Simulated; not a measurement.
# CsCu2I3: structure and electronic properties, part 3 of 4

Aim: for CsCu2I3, find the equilibrium cell, compute bands, density of states and charges and locate the band edges and the effective masses.

DFT PBE, scalar-relativistic, plane waves, PAW.

### Step 4. Static run: bands, density of states and charges

Input file input.yaml:

```yaml
crystal:
  lattice:
    - [5.0940352748, -6.8717189582, 0.0]
    - [5.0940352748, 6.8717189582, 0.0]
    - [0.0, 0.0, 6.4250750929]
  atoms:
    - { symbol: Cs, position: [0.3365974405, 0.6634025595, 0.25] }
    - { symbol: Cs, position: [0.6634025595, 0.3365974405, 0.75] }
    - { symbol: Cu, position: [0.8704833679, 0.8704833679, 0.0] }
    - { symbol: Cu, position: [0.1295166321, 0.1295166321, 0.5] }
    - { symbol: Cu, position: [0.1295166321, 0.1295166321, 0.0] }
    - { symbol: Cu, position: [0.8704833679, 0.8704833679, 0.5] }
    - { symbol: I, position: [0.8774511093, 0.1225488907, 0.25] }
    - { symbol: I, position: [0.1225488907, 0.8774511093, 0.75] }
    - { symbol: I, position: [0.8361279352, 0.6153057506, 0.25] }
    - { symbol: I, position: [0.1638720648, 0.3846942494, 0.75] }
    - { symbol: I, position: [0.6153057506, 0.8361279352, 0.75] }
    - { symbol: I, position: [0.3846942494, 0.1638720648, 0.25] }
basis:
  ecutwfc: 420
kpoints:
  mp_grid: { grid: [4, 4, 6] }
  band_path:
    path:
      - [[0.0, 0.0, 0.0], [-0.5, 0.5, 0.0], [-0.38738304, 0.61261696, 0.0]]
      - [[0.38738304, 0.38738304, 0.0], [0.0, 0.0, 0.0], [0.0, 0.0, 0.5], [0.38738304, 0.38738304, 0.5]]
      - [[-0.38738304, 0.61261696, 0.5], [-0.5, 0.5, 0.5], [-0.5, 0.5, 0.0]]
      - [[0.0, 0.0, 0.0], [0.0, 0.5, 0.0], [0.0, 0.5, 0.5], [0.0, 0.0, 0.5], [-0.5, 0.5, 0.5]]
    npoints: 10
hamiltonian:
  xc: pbe
scf:
  occupations: { method: gaussian, width: 0.02 }
  n_extra_bands: 30
output:
  forces: true
  stress: true
  eigenvalues: true
  populations: true
  dos: { projected: true, de: 0.02, nscf_kmesh: { grid: [6, 6, 9] } }
  bader: false
  write_density: true
  write_potential: true
  elf: true
  volumetric_format: npy
```

Started as:

```sh
> dft run input.yaml --threads 8 --pin off --max-ram 22528MiB --backend cpu --events-out ev --progress --plain --runs-dir out
```

Log:

```text
Warning: RAYON_NUM_THREADS=8 ignored (pool sized by the plan → 8); use --threads N
scf.n_extra_bands = 30 over 98 filled bands (N_el = 196.0): the run solves 128 bands
Engine: dft, x86_64-unknown-linux-gnu
Pseudopotentials: kind: paw
Pseudopotential: Cs, paw, valence charge 9, recommended cutoff 420 eV (normal), Cs.paw
Pseudopotential: Cu, paw, valence charge 19, recommended cutoff 420 eV (normal), Cu.paw
Pseudopotential: I, paw, valence charge 17, recommended cutoff 420 eV (normal), I.paw
Functional definition: PBE
  parameter kappa = 0.804
  parameter beta = 0.06672455060314922
  exchange = pbe_x(kappa = kappa, mu = beta*pi^2/3)
  correlation = pbe_c(beta = beta)
Crystal: 12 atoms, lattice volume = 449.817 Å³
Basis set: ecut = 420 eV, 8783 PW (Γ), exchange–correlation on 120×120×90 points (8 copies of the dense FFT grid, shifted against one another)
Bands: 128, of which v1, the nominal top of the filled ones, is band 98 counted from 1 (97 counted from 0)
Symmetry: 8 space group operations
Space group: Cmcm (ITA 63), of the structure as read, at distance tolerance 7.7e-5 Å
k-points: 28 of 96
Non-local potential: Cs, projectors of the file, l = 0: 3, l = 1: 2, l = 2: 2, l = 3: 2
Non-local potential: Cu, projectors of the file, l = 0: 3, l = 1: 2, l = 2: 3, l = 3: 1
Non-local potential: I, projectors of the file, l = 0: 2, l = 1: 2, l = 2: 2, l = 3: 2
PAW form: soft (Blöchl's): semilocal exchange-correlation on the pseudo side does not see the compensation charge
PAW one-centre angular grid: Cs, 194 points (default); XC on 64 Gauss nodes
PAW one-centre angular grid: Cu, 590 points (default); XC on 64 Gauss nodes
PAW one-centre angular grid: I, 590 points (default); XC on 64 Gauss nodes
Initial density: superposition of atomic densities (neutral atoms: chi_scale 0, normalization atom), corrected by the library's trained network
Initial wavefunctions: pseudopotential atomic-orbital guess
Functional: x = pbe(κ = 0.804, μ = 0.2195149727645171), c = pbe(β = 0.06672455060314922)
SCF iter   1: F=—  HF=-82927.203054 eV  |F-HF|=—  |Δ(HF+E_count)|=         —  Δρ=7.37e-4  dr2=2.43e-3  ethr=1.77e-3  ⟨swp⟩=7.8  Hψ=16486  notcnv=0  defer=225
preconditioner: auto → Resta (q_TF=auto, 2.376 Å⁻¹)  ε∞=4.3  [insulator: Δε(μ)=1.830 eV  Ē_g=9.581 eV  σ=0.020 eV  W_gap=1.00  n_scr=98 (ndim 8)  ℏωp=17.5 eV  f_vac=0.205  D(μ)=0.00/eV (n_scr^D=0)  ε∞_Penn≈4.3]
SCF iter   2: F=—  HF=-82927.205531 eV  |F-HF|=—  |Δ(HF+E_count)|=   2.48e-3  Δρ=5.66e-4  dr2=1.21e-3  ethr=1.24e-6  ⟨swp⟩=2.7  Hψ=7134  notcnv=0  defer=662
SCF iter   3: F=—  HF=-82927.206239 eV  |F-HF|=—  |Δ(HF+E_count)|=   7.07e-4  Δρ=4.52e-4  dr2=6.71e-4  ethr=6.17e-7  ⟨swp⟩=2.0  Hψ=5664  notcnv=0  defer=662
SCF iter   4: F=—  HF=-82927.206332 eV  |F-HF|=—  |Δ(HF+E_count)|=   9.35e-5  Δρ=2.05e-4  dr2=2.01e-4  ethr=3.42e-7  ⟨swp⟩=2.0  Hψ=5548  notcnv=0  defer=662
SCF iter   5: F=—  HF=-82927.206319 eV  |F-HF|=—  |Δ(HF+E_count)|=   1.33e-5  Δρ=4.99e-5  dr2=2.51e-5  ethr=1.02e-7  ⟨swp⟩=2.0  Hψ=3702  notcnv=0  defer=662
SCF iter   6: F=—  HF=-82927.206288 eV  |F-HF|=—  |Δ(HF+E_count)|=   3.02e-5  Δρ=2.55e-5  dr2=2.84e-6  ethr=1.28e-8  ⟨swp⟩=2.0  Hψ=4126  notcnv=0  defer=662
SCF iter   7: F=—  HF=-82927.206290 eV  |F-HF|=—  |Δ(HF+E_count)|=   1.71e-6  Δρ=6.28e-6  dr2=1.75e-7  ethr=1.45e-9  ⟨swp⟩=2.0  Hψ=4311  notcnv=0  defer=662
SCF iter   8: F=-82927.206290 eV  HF=-82927.206290 eV  |F-HF|=1.35e-8  |Δ(HF+E_count)|=   9.04e-8  Δρ=3.27e-6  dr2=3.83e-8  ethr=5.10e-11  ⟨swp⟩=18.4  Hψ=30208  notcnv=0
SCF 1 converged in 8 iterations: F = -82927.206290 eV  dr2 = 3.83e-8
NSCF: frozen V_eff on 114 k-points
NSCF: frozen V_eff on 65 k-points
SCF converged after 8 iterations
Free energy (F): -82927.206290 eV
Harris-Foulkes:  -82927.206290 eV  (|F-HF|=1.35e-8)
Internal energy: -82927.206290 eV  (E = F + TS)
E sigma→0 (E₀):  -82927.206290 eV
Fermi energy:    6.767316 eV
--- Per-component energies (eV) ---
  E_band       = -4597.069028
  E_kinetic    = 2618.636921
  E_local      = -47358.434900  (includes V_loc(G=0)·N_el)
  E_nonlocal   = 1133.511152
  E_hartree    = 22464.774428
  E_xc         = -1466.289160
  E_vxc        = -1474.825448  (∫ρ·V_xc dr)
  E_paw        = -45735.445264  (= ΣΔE_a)
  E_vpaw       = -4445.540509  (= ΣTr[D̂ρ^β])
  E_aug_tail   = 0.001045  (compensation charges beyond the density's cutoff)
  E_ewald      = -14583.960513
  E_smearing   = -0.000000  (= −TS)
  E_closure    = -0.000000  (closes the sum)
  Σ components = -82927.206290   (vs F -82927.206290, Δ=0.00e0)
--- Forces (eV/Å), atoms counted from 1 ---
  atom   1  Cs     0.00000000    -0.00011006     0.00000000
  atom   2  Cs     0.00000000     0.00011006    -0.00000000
  atom   3  Cu    -0.00073015    -0.00000000     0.00000000
  atom   4  Cu     0.00073015    -0.00000000     0.00000000
  atom   5  Cu     0.00073015     0.00000000    -0.00000000
  atom   6  Cu    -0.00073015     0.00000000    -0.00000000
  atom   7  I      0.00000000    -0.00028488     0.00000000
  atom   8  I      0.00000000     0.00028488    -0.00000000
  atom   9  I     -0.00012202     0.00023923    -0.00000000
  atom  10  I      0.00012202    -0.00023923     0.00000000
  atom  11  I     -0.00012202    -0.00023923     0.00000000
  atom  12  I      0.00012202     0.00023923     0.00000000
  max |Σ_I F_I| component: 1.08e-19 eV/Å
--- Stress (GPa, compression-positive) ---
       -0.000591       0.000000      -0.000000
        0.000000      -0.009380      -0.000000
       -0.000000      -0.000000      -0.003011
  P = ⅓ Tr σ = -0.0043 GPa (-0.043 kbar)
--- Band table (eV; the first three rows and the last of 28) ---
  k-point 0: bands = ["-105.3585", "-105.3584", "-105.3570", "-105.3568", "-62.8022", "-62.8019", "-62.7975", "-62.7956", "-62.7956", "-62.7939", "-62.7821", "-62.7819", "-62.7263", "-62.7248", "-62.7246", "-62.7231", "-39.6231", "-39.6229", "-39.6185", "-39.6185", "-39.5701", "-39.5700", "-39.5666", "-39.5665", "-39.5484", "-39.5484", "-38.9275", "-38.9275", "-38.9273", "-38.9273", "-38.9260", "-38.9259", "-38.9259", "-38.9259", "-38.8796", "-38.8795", "-38.8795", "-38.8795", "-38.8568", "-38.8568", "-38.8567", "-38.8567", "-38.8495", "-38.8495", "-38.8495", "-38.8495", "-15.9851", "-15.9825", "-7.5351", "-7.2495", "-6.6500", "-6.5957", "-6.4999", "-6.4967", "-2.8408", "-2.8395", "-2.8060", "-2.7854", "-2.7799", "-2.7786", "0.6996", "0.9057", "1.1942", "1.7687", "2.0111", "2.2367", "2.4052", "2.6413", "2.7704", "2.7999", "2.8989", "2.9440", "3.0621", "3.0772", "3.1605", "3.3254", "3.5601", "3.7661", "3.8966", "3.9188", "4.1747", "4.2099", "4.2996", "4.3539", "4.4465", "4.5655", "4.5800", "4.5958", "4.6942", "4.8833", "4.8933", "5.0875", "5.1195", "5.1464", "5.2567", "5.4290", "5.4687", "5.8574", "7.6773", "8.4621", "8.9663", "8.9855", "9.1939", "9.2169", "9.5973", "9.6961", "9.8754", "10.1799", "10.3058", "10.5009", "11.2092", "11.3968", "11.4942", "11.6266", "11.6439", "11.7667", "11.8851", "12.1299", "12.2623", "12.3378", "12.5669", "12.7473", "12.8505", "13.2702", "13.5860", "13.8175", "13.9966", "14.3409"]
  k-point 1: bands = ["-105.3585", "-105.3584", "-105.3570", "-105.3569", "-62.8021", "-62.8019", "-62.7973", "-62.7958", "-62.7955", "-62.7940", "-62.7821", "-62.7819", "-62.7262", "-62.7249", "-62.7245", "-62.7232", "-39.6231", "-39.6229", "-39.6185", "-39.6185", "-39.5701", "-39.5700", "-39.5666", "-39.5665", "-39.5484", "-39.5484", "-38.9275", "-38.9274", "-38.9273", "-38.9273", "-38.9260", "-38.9259", "-38.9259", "-38.9259", "-38.8796", "-38.8795", "-38.8795", "-38.8795", "-38.8568", "-38.8568", "-38.8567", "-38.8567", "-38.8495", "-38.8495", "-38.8495", "-38.8495", "-15.9848", "-15.9825", "-7.5125", "-7.2626", "-6.6376", "-6.5976", "-6.5185", "-6.5045", "-2.8386", "-2.8343", "-2.8035", "-2.7919", "-2.7873", "-2.7808", "0.7275", "0.8658", "1.2073", "1.8306", "1.9499", "1.9966", "2.6804", "2.6847", "2.7710", "2.8161", "2.8688", "2.9528", "2.9664", "3.0606", "3.1753", "3.3659", "3.4710", "3.7920", "3.8024", "3.9844", "4.1420", "4.2354", "4.2714", "4.3797", "4.4965", "4.5547", "4.5677", "4.6544", "4.7101", "4.9222", "4.9407", "5.1020", "5.1471", "5.1808", "5.2863", "5.3697", "5.4235", "5.7926", "7.9623", "8.4095", "9.1170", "9.1211", "9.2537", "9.3266", "9.4330", "9.5163", "9.8501", "9.9469", "10.3750", "11.0182", "11.0251", "11.0619", "11.4776", "11.5191", "11.7575", "11.7629", "11.7850", "12.2549", "12.3226", "12.4989", "12.7430", "12.8444", "13.0039", "13.1248", "13.2655", "13.6368", "13.6977", "13.8831"]
  k-point 2: bands = ["-105.3584", "-105.3584", "-105.3570", "-105.3569", "-62.8021", "-62.8020", "-62.7970", "-62.7961", "-62.7952", "-62.7943", "-62.7821", "-62.7820", "-62.7259", "-62.7252", "-62.7243", "-62.7235", "-39.6230", "-39.6230", "-39.6185", "-39.6185", "-39.5701", "-39.5700", "-39.5665", "-39.5665", "-39.5484", "-39.5484", "-38.9274", "-38.9274", "-38.9273", "-38.9273", "-38.9260", "-38.9259", "-38.9259", "-38.9259", "-38.8796", "-38.8795", "-38.8795", "-38.8795", "-38.8568", "-38.8568", "-38.8567", "-38.8567", "-38.8495", "-38.8495", "-38.8495", "-38.8495", "-15.9841", "-15.9828", "-7.4519", "-7.3045", "-6.6050", "-6.5988", "-6.5576", "-6.5279", "-2.8368", "-2.8293", "-2.8053", "-2.8042", "-2.7946", "-2.7802", "0.7848", "0.8245", "1.2687", "1.6438", "1.9137", "1.9706", "2.7180", "2.7508", "2.8083", "2.8506", "2.8591", "2.8941", "2.9832", "3.0323", "3.1998", "3.3412", "3.4488", "3.6416", "3.8559", "4.0121", "4.1301", "4.2269", "4.2994", "4.4238", "4.4965", "4.5335", "4.5906", "4.7093", "4.7973", "5.0467", "5.0471", "5.1109", "5.2073", "5.2787", "5.2933", "5.3415", "5.3945", "5.6211", "8.2720", "8.3766", "8.9894", "9.1041", "9.2738", "9.3746", "9.5447", "9.6691", "10.2748", "10.3008", "10.4508", "10.6413", "11.0436", "11.1734", "11.3442", "11.3634", "11.3806", "11.4006", "12.1612", "12.1849", "12.1920", "12.4414", "12.5805", "13.0378", "13.0948", "13.1417", "13.2203", "13.3846", "13.5660", "13.6477"]
  k-point 27: bands = ["-105.3584", "-105.3584", "-105.3569", "-105.3569", "-62.8020", "-62.8020", "-62.7965", "-62.7965", "-62.7948", "-62.7948", "-62.7820", "-62.7820", "-62.7255", "-62.7255", "-62.7239", "-62.7239", "-39.6230", "-39.6230", "-39.6185", "-39.6185", "-39.5700", "-39.5700", "-39.5665", "-39.5665", "-39.5484", "-39.5484", "-38.9274", "-38.9274", "-38.9274", "-38.9274", "-38.9259", "-38.9259", "-38.9259", "-38.9259", "-38.8795", "-38.8795", "-38.8795", "-38.8795", "-38.8568", "-38.8568", "-38.8568", "-38.8568", "-38.8495", "-38.8495", "-38.8495", "-38.8495", "-15.9833", "-15.9833", "-7.3531", "-7.3531", "-6.6236", "-6.6236", "-6.5685", "-6.5685", "-2.7994", "-2.7994", "-2.7963", "-2.7963", "-2.7863", "-2.7863", "1.0005", "1.0005", "1.6248", "1.6248", "2.0164", "2.0164", "2.3149", "2.3149", "2.6341", "2.6341", "2.7028", "2.7028", "3.0231", "3.0231", "3.2879", "3.2879", "3.4549", "3.4549", "3.9209", "3.9209", "4.1944", "4.1944", "4.3942", "4.3942", "4.4936", "4.4936", "4.7425", "4.7425", "4.9289", "4.9289", "5.0616", "5.0616", "5.1155", "5.1155", "5.3156", "5.3156", "5.3914", "5.3914", "9.0527", "9.0527", "9.7098", "9.7098", "9.7280", "9.7280", "10.1741", "10.1741", "10.6888", "10.6888", "10.8959", "10.8959", "10.9642", "10.9642", "11.2718", "11.2718", "11.6090", "11.6090", "12.1135", "12.1135", "12.1229", "12.1229", "12.4301", "12.4301", "12.4683", "12.4683", "12.7438", "12.7438", "13.0624", "13.0624"]
--- Löwdin populations: 12 sites ---
  site symbol       q [e]
     0     Cs      8.2780
     1     Cs      8.2780
     2     Cu     18.5456
     3     Cu     18.5456
     4     Cu     18.5456
     5     Cu     18.5456
     6      I     17.2682
     7      I     17.2682
     8      I     17.4753
     9      I     17.4753
    10      I     17.4753
    11      I     17.4753
  spilling = 0.004203 (of n_electrons = 196.000000)
```

Wall time 34 s (8 threads of Intel Xeon 6975P-C (Granite Rapids), shared host); peak memory 4.8 GiB.

By site:

```csv
atom,Löwdin electrons
Cs1,8.28
Cs2,8.28
Cu3,18.55
Cu4,18.55
Cu5,18.55
Cu6,18.55
I7,17.27
I8,17.27
I9,17.48
I10,17.48
I11,17.48
I12,17.48
```

The Löwdin counts miss 0.82 of the 196 electrons, which the atomic orbitals do not span, so they are no charges.

From bands.tsv, the levels nearest the gap at the path's corners, in eV from the valence-band top:

| point | band 95 | band 96 | band 97 | band 98 | band 99 | band 100 | band 101 | band 102 |
| --- | --- | --- | --- | --- | --- | --- | --- | --- |
| Γ | -0.60 | -0.43 | -0.39 | 0.00 | 1.82 | 2.60 | 3.11 | 3.13 |
| Y | -0.66 | -0.64 | -0.37 | -0.22 | 2.92 | 3.04 | 3.22 | 3.49 |
| C0 | -0.66 | -0.61 | -0.39 | -0.23 | 2.82 | 3.08 | 3.35 | 3.68 |
| Σ0 | -0.66 | -0.61 | -0.39 | -0.23 | 2.82 | 3.08 | 3.35 | 3.68 |
| Γ | -0.60 | -0.43 | -0.39 | 0.00 | 1.82 | 2.60 | 3.11 | 3.13 |
| Z | -0.50 | -0.50 | -0.48 | -0.48 | 2.43 | 2.43 | 3.01 | 3.01 |
| A0 | -0.53 | -0.53 | -0.49 | -0.49 | 3.14 | 3.14 | 3.61 | 3.61 |
| E0 | -0.53 | -0.53 | -0.49 | -0.49 | 3.14 | 3.14 | 3.61 | 3.61 |
| T | -0.54 | -0.54 | -0.47 | -0.47 | 3.20 | 3.20 | 3.85 | 3.85 |
| Y | -0.66 | -0.64 | -0.37 | -0.22 | 2.92 | 3.04 | 3.22 | 3.49 |
| Γ | -0.60 | -0.43 | -0.39 | 0.00 | 1.82 | 2.60 | 3.11 | 3.13 |
| S | -0.68 | -0.50 | -0.41 | -0.13 | 2.76 | 2.77 | 3.41 | 3.45 |
| R | -0.53 | -0.53 | -0.47 | -0.47 | 2.89 | 2.89 | 3.28 | 3.28 |
| Z | -0.50 | -0.50 | -0.48 | -0.48 | 2.43 | 2.43 | 3.01 | 3.01 |
| T | -0.54 | -0.54 | -0.47 | -0.47 | 3.20 | 3.20 | 3.85 | 3.85 |

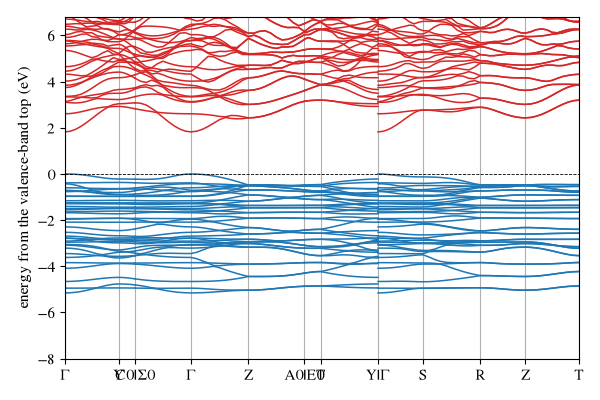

Bands along the path; filled bands blue, empty bands red. Deeper bands lie below the window drawn.

Counts of states by energy window (eV from the valence-band top), total and by projection:

| from | to | total | Cu 4s | Cu 3d | I 5p |
| --- | --- | --- | --- | --- | --- |
| -8 | -7 | 0.00 | 0.00 | 0.00 | 0.00 |
| -7 | -6 | 0.00 | 0.00 | 0.00 | 0.00 |
| -6 | -5 | 1.01 | 0.26 | 0.05 | 0.64 |
| -5 | -4 | 6.32 | 1.34 | 0.38 | 4.26 |
| -4 | -3 | 14.39 | 0.24 | 3.20 | 10.49 |
| -3 | -2 | 15.30 | 0.05 | 5.36 | 9.58 |
| -2 | -1 | 21.06 | 0.05 | 18.49 | 2.28 |
| -1 | 0 | 17.90 | 0.08 | 12.01 | 5.46 |
| 0 | 1 | 0.01 | 0.00 | 0.01 | 0.00 |
| 1 | 2 | 0.01 | 0.00 | 0.00 | 0.00 |
| 2 | 3 | 3.59 | 1.53 | 0.07 | 0.80 |
| 3 | 4 | 8.70 | 2.21 | 0.09 | 0.89 |
| 4 | 5 | 11.27 | 0.47 | 0.05 | 0.40 |
| 5 | 6 | 15.25 | 0.37 | 0.04 | 0.36 |
| 6 | 7 | 12.09 | 0.25 | 0.03 | 0.25 |

A further 120 or so states lie below the table's range.

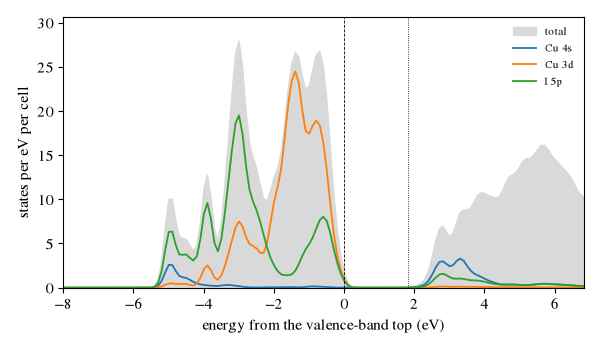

Total and projected density of states, smoothed over about 0.40 eV. The dotted line marks the lowest empty level found on the path.

The maps below are laid out on this run's own conventional cell (a, b, c = 10.188, 13.743, 6.425 Å).

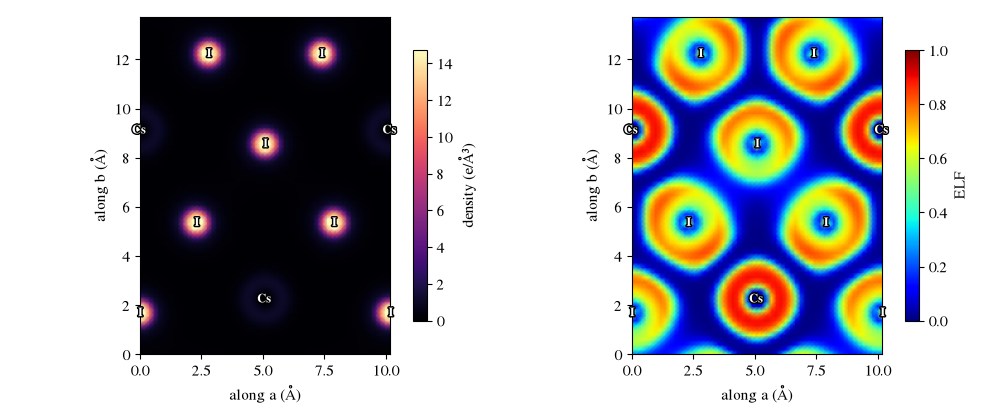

Density (left) and ELF (right) in a lattice plane of the grid's cell (edges 10.19 and 13.74 Å, at 0.250 of the third edge), which holds Cs and I. Only atoms in the plane are labelled; the density scale stops at 14.71 e/Å³. Both are smooth fields of the valence electrons: close to the nuclei they are not physical.

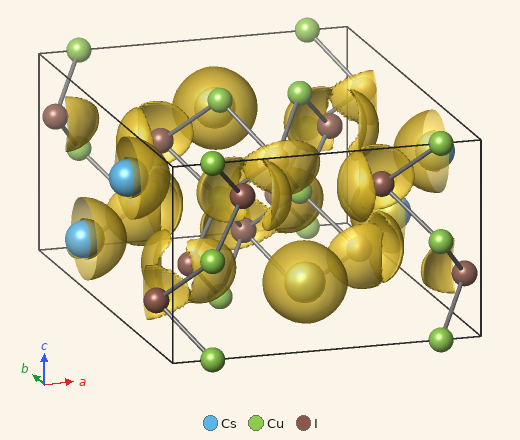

Surface of ELF = 0.77, drawn in one cell.

The highest ELF values outside the cores: 0.83 beside I, off the lines to its neighbours, 1.4 Å from I.

[end of part 3 of 4]
